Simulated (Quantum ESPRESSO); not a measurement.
# Magnetic state of Ba2FeReO6 from several starts, part 2 of 2

Wanted: the moments of Ba2FeReO6 and the energy of each order that was tried.

Quantum ESPRESSO 7.5; PBEsol; plane waves with GBRV 1.5 PBEsol potentials, no spin-orbit coupling.

So far, absolute magnetization (μB): step 2 (start 1: ferro ++) 5.08.

### Step 3. Run 2 (ferri +−)

pw.in

```
&CONTROL
  calculation = 'scf'
  prefix = 'pwscf'
  outdir = './tmp'
  pseudo_dir = './pseudo'
  disk_io = 'nowf'
/
&SYSTEM
  ibrav = 0
  nat = 10
  ntyp = 4
  ecutwfc = 40
  ecutrho = 280
  nbnd = 58
  occupations = 'smearing'
  smearing = 'fd'
  degauss = 0.00367493
  nspin = 2
  starting_magnetization(1) = 0
  starting_magnetization(2) = 0.25
  starting_magnetization(3) = -0.1333
  starting_magnetization(4) = 0
/
&ELECTRONS
  conv_thr = 2d-08
  electron_maxstep = 150
  mixing_beta = 0.3
/
ATOMIC_SPECIES
Ba    137.3270 ba_pbesol_v1.uspp.F.UPF
Fe     55.8450 fe_pbesol_v1.5.uspp.F.UPF
Re    186.2070 re_pbesol_v1.2.uspp.F.UPF
O      15.9990 o_pbesol_v1.2.uspp.F.UPF
CELL_PARAMETERS angstrom
   0.0000000000    4.0796711311    4.0796711311
   4.0796711311    0.0000000000    4.0796711311
   4.0796711311    4.0796711311    0.0000000000
ATOMIC_POSITIONS crystal
Ba      0.2500000000    0.2500000000    0.2500000000
Ba      0.7500000000    0.7500000000    0.7500000000
Fe      0.0000000000    0.0000000000    0.0000000000
Re      0.5000000000    0.5000000000    0.5000000000
O       0.7431390000    0.2568610000    0.7431390000
O       0.2568610000    0.7431390000    0.2568610000
O       0.2568610000    0.7431390000    0.7431390000
O       0.2568610000    0.2568610000    0.7431390000
O       0.7431390000    0.2568610000    0.2568610000
O       0.7431390000    0.7431390000    0.2568610000
K_POINTS automatic
4 4 4 0 0 0
```

Run with:

```sh
OMP_NUM_THREADS=1 mpirun -n 4 pw.x -nk 4 -in pw.in > pw.out
```

Log:

```text
[banner, memory and clock lines left out]
Program PWSCF v.7.5 starts

     Message from routine setup:
     using ibrav=0 with symmetry is DISCOURAGED, use correct ibrav instead

     bravais-lattice index     =            0
     lattice parameter (alat)  =      10.9028  a.u.
     unit-cell volume          =     916.4358 (a.u.)^3
     number of atoms/cell      =           10
     number of atomic types    =            4
     number of electrons       =        87.00
     number of Kohn-Sham states=           58
     kinetic-energy cutoff     =      40.0000  Ry
     charge density cutoff     =     280.0000  Ry
     scf convergence threshold =      2.0E-08
     mixing beta               =       0.3000
     number of iterations used =            8  plain     mixing
     Exchange-correlation= SLA  PW   PSX  PSC
                           (   1   4  10   8   0   0   0)

     celldm(1)=  10.902824  celldm(2)=   0.000000  celldm(3)=   0.000000
     celldm(4)=   0.000000  celldm(5)=   0.000000  celldm(6)=   0.000000

     crystal axes: (cart. coord. in units of alat)
               a(1) = (   0.000000   0.707107   0.707107 )
               a(2) = (   0.707107   0.000000   0.707107 )
               a(3) = (   0.707107   0.707107   0.000000 )

     reciprocal axes: (cart. coord. in units 2 pi/alat)
               b(1) = ( -0.707107  0.707107  0.707107 )
               b(2) = (  0.707107 -0.707107  0.707107 )
               b(3) = (  0.707107  0.707107 -0.707107 )

     PseudoPot. # 1 for Ba read from file:
     ba_pbesol_v1.uspp.F.UPF
     Pseudo is Ultrasoft + core correction, Zval = 10.0

     PseudoPot. # 2 for Fe read from file:
     fe_pbesol_v1.5.uspp.F.UPF
     Pseudo is Ultrasoft + core correction, Zval = 16.0

     PseudoPot. # 3 for Re read from file:
     re_pbesol_v1.2.uspp.F.UPF
     Pseudo is Ultrasoft + core correction, Zval = 15.0

     PseudoPot. # 4 for O  read from file:
     o_pbesol_v1.2.uspp.F.UPF
     Pseudo is Ultrasoft + core correction, Zval =  6.0

     atomic species   valence    mass     pseudopotential
     Ba               10.00   137.32700     Ba( 1.00)
     Fe               16.00    55.84500     Fe( 1.00)
     Re               15.00   186.20700     Re( 1.00)
     O                 6.00    15.99900     O ( 1.00)

     Starting magnetic structure
     atomic species   magnetization
     Ba              0.000
     Fe              0.250
     Re             -0.133
     O               0.000

     48 Sym. Ops., with inversion, found

   Cartesian axes

     site n.     atom                  positions (alat units)
         1        Ba     tau(   1) = (   0.3535534   0.3535534   0.3535534  )
         2        Ba     tau(   2) = (   1.0606602   1.0606602   1.0606602  )
         3        Fe     tau(   3) = (   0.0000000   0.0000000   0.0000000  )
         4        Re     tau(   4) = (   0.7071068   0.7071068   0.7071068  )
         5        O      tau(   5) = (   0.7071068   1.0509573   0.7071068  )
         6        O      tau(   6) = (   0.7071068   0.3632563   0.7071068  )
         7        O      tau(   7) = (   1.0509573   0.7071068   0.7071068  )
         8        O      tau(   8) = (   0.7071068   0.7071068   0.3632563  )
         9        O      tau(   9) = (   0.3632563   0.7071068   0.7071068  )
        10        O      tau(  10) = (   0.7071068   0.7071068   1.0509573  )

     number of k points=     8  Fermi-Dirac smearing, width (Ry)=  0.0037
                       cart. coord. in units 2pi/alat
        k(    1) = (   0.0000000   0.0000000   0.0000000), wk =   0.0156250
        k(    2) = (   0.1767767   0.1767767  -0.1767767), wk =   0.1250000
        k(    3) = (  -0.3535534  -0.3535534   0.3535534), wk =   0.0625000
        k(    4) = (   0.3535534   0.0000000   0.0000000), wk =   0.0937500
        k(    5) = (  -0.1767767  -0.5303301   0.5303301), wk =   0.3750000
        k(    6) = (   0.0000000  -0.3535534   0.3535534), wk =   0.1875000
        k(    7) = (  -0.7071068   0.0000000   0.0000000), wk =   0.0468750
        k(    8) = (  -0.7071068   0.3535534   0.0000000), wk =   0.0937500

     Dense  grid:    72377 G-vectors     FFT dimensions: (  60,  60,  60)

     Smooth grid:    31139 G-vectors     FFT dimensions: (  45,  45,  45)

     Check: negative core charge=   -0.000011
     Generating pointlists ...
     new r_m :   0.2063 (alat units)  2.2491 (a.u.) for type    1
     new r_m :   0.1498 (alat units)  1.6337 (a.u.) for type    2
     new r_m :   0.1418 (alat units)  1.5464 (a.u.) for type    3
     new r_m :   0.1418 (alat units)  1.5464 (a.u.) for type    4

     Initial potential from superposition of free atoms

     starting charge      85.4723, renormalised to      87.0000

     negative rho (up, down):  1.565E-01 1.748E-01
     Starting wfcs are   76 randomized atomic wfcs

     Self-consistent Calculation

     iteration #  1     ecut=    40.00 Ry     beta= 0.30
     Davidson diagonalization with overlap
     ethr =  1.00E-02,  avg # of iterations =  2.0

     negative rho (up, down):  1.633E-01 1.761E-01

     total energy              =    -773.12380798 Ry
     estimated scf accuracy    <       6.06814380 Ry

     total magnetization       =     3.00 Bohr mag/cell
     absolute magnetization    =     3.20 Bohr mag/cell

     iteration #  2     ecut=    40.00 Ry     beta= 0.30
     Davidson diagonalization with overlap
     ethr =  6.97E-03,  avg # of iterations =  3.6

     negative rho (up, down):  1.601E-01 1.715E-01

     total energy              =    -772.55042582 Ry
     estimated scf accuracy    <      32.26604337 Ry

     total magnetization       =    -0.08 Bohr mag/cell
     absolute magnetization    =     0.56 Bohr mag/cell

     [... further iterations left out ...]

     iteration # 14     ecut=    40.00 Ry     beta= 0.30
     Davidson diagonalization with overlap
     ethr =  3.83E-10,  avg # of iterations =  3.9

     negative rho (up, down):  1.705E-01 1.538E-01

     total energy              =    -775.01058951 Ry
     estimated scf accuracy    <       0.00000668 Ry

     total magnetization       =     3.00 Bohr mag/cell
     absolute magnetization    =     5.08 Bohr mag/cell

     iteration # 15     ecut=    40.00 Ry     beta= 0.30
     Davidson diagonalization with overlap
     ethr =  3.83E-10,  avg # of iterations =  2.5

     negative rho (up, down):  1.705E-01 1.538E-01

     Magnetic moment per site  (integrated on atomic sphere of radius R)
     atom   1 (R=0.206)  charge=  6.9660  magn= -0.0087
     atom   2 (R=0.206)  charge=  6.9660  magn= -0.0087
     atom   3 (R=0.150)  charge= 13.3258  magn=  3.5334
     atom   4 (R=0.142)  charge=  9.5224  magn= -0.5442
     atom   5 (R=0.142)  charge=  5.4113  magn=  0.0394
     atom   6 (R=0.142)  charge=  5.4113  magn=  0.0394
     atom   7 (R=0.142)  charge=  5.4113  magn=  0.0394
     atom   8 (R=0.142)  charge=  5.4113  magn=  0.0394
     atom   9 (R=0.142)  charge=  5.4113  magn=  0.0394
     atom  10 (R=0.142)  charge=  5.4113  magn=  0.0394

     End of self-consistent calculation

     [... lines left out ...]
     the Fermi energy is    12.3871 ev

!    total energy              =    -775.01058988 Ry
     estimated scf accuracy    <       0.00000001 Ry
     smearing contrib. (-TS)   =      -0.00105681 Ry
     internal energy E=F+TS    =    -775.00953306 Ry

     The total energy is F=E-TS. E is the sum of the following terms:
     one-electron contribution =    -299.48788046 Ry
     hartree contribution      =     199.19384917 Ry
     xc contribution           =    -179.53687124 Ry
     ewald contribution        =    -495.17863053 Ry

     total magnetization       =     3.00 Bohr mag/cell
     absolute magnetization    =     5.08 Bohr mag/cell

     convergence has been achieved in  15 iterations
```

Wall time 47 s (4 MPI ranks of Intel Xeon Platinum 8488C (Sapphire Rapids), shared host); peak memory 1.2 GiB; 3.1 min of CPU time.

Spin moment in the atom's sphere by atom:

| atom | spin moment in the atom's sphere (μB) |
| --- | --- |
| Ba1 | -0.01 |
| Ba2 | -0.01 |
| Fe3 | 3.53 |
| Re4 | -0.54 |
| O5 | 0.04 |
| O6 | 0.04 |
| O7 | 0.04 |
| O8 | 0.04 |
| O9 | 0.04 |
| O10 | 0.04 |

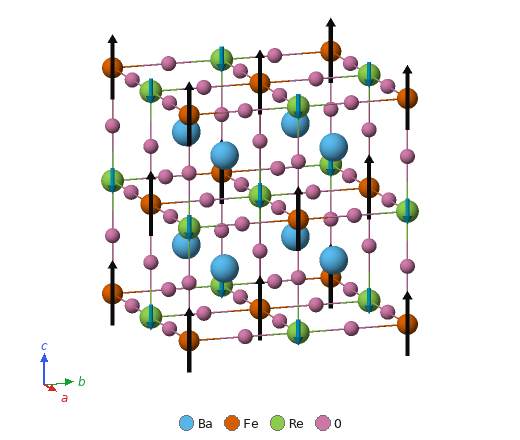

Spin moment in the atom's sphere as arrows, the longest 3.53 μB. Up and down stand for the sign. Arrows give size and sign along the axis of quantisation, drawn up and down the page. Each arrow also spans its atom, so small moments look longer than they are. The two directions have two colours. Some periodic images of atoms are drawn too.

This step gave:

```
smearing term TS       : 0.01438 eV
magnetization          : 3.002 μB
absolute magnetization : 5.082 μB
final state            : ferrimagnetic
```

### Step 4. The states side by side

An order is kept where moments of 0.15 μB or more survive with the typed signs; meshes match where a doubled cell samples the same k points as the first cell.

Ferrimagnetic means that a moment over 0.15 μB on a transition or rare-earth metal, induced ones included, opposes the net moment. Orders:

| start | final state | typed order kept | energy over the lowest (meV a seeded atom) | largest site moment (μB) | net moment (μB a cell of the first run) | mesh matched | CPU time (s) |
| --- | --- | --- | --- | --- | --- | --- | --- |
| ferro ++ | ferrimagnetic | no | 0 | 3.533 | 3.002 | yes | 210.9 |
| ferri +- | ferrimagnetic | yes | 0 | 3.533 | 3.002 | yes | 184.8 |

### Step 5. Outcome

```yaml
lowest_state_found: ferrimagnetic (from ferro ++ and ferri +-)
largest_site_moment: 3.53 μB
```

1 start left the typed signs, so such an energy belongs to the state reached, not the one typed. This is the lowest of 2 collinear or spinless starts, no proof of the ground state. No Hubbard term acts here. In such compounds local and semilocal functionals without one often delocalise the d electrons, and can shrink or lose moments and miss the size, sign and order of the couplings. The smearing term is large for its width, so states at the Fermi level are partly filled: at this level the cell is a metal or has a gap of a few widths at most.

[Logs and program files are shortened in this print: banners, set-up blocks, solver, clock and traceback lines can be left out without a mark of their own.]

[Logs are printed without paths, hosts, clocks, repeated set-up lines and the standing remarks that a program may print on its own settings, such as how far it seeks lower states.]

[Hosts, paths, dates, database ids (printed as entryN), source tags and the programs' standing remarks are cut or masked in the printed files.]

[Where a cell is said to come from a database of computed structures, the database is the Materials Project.]
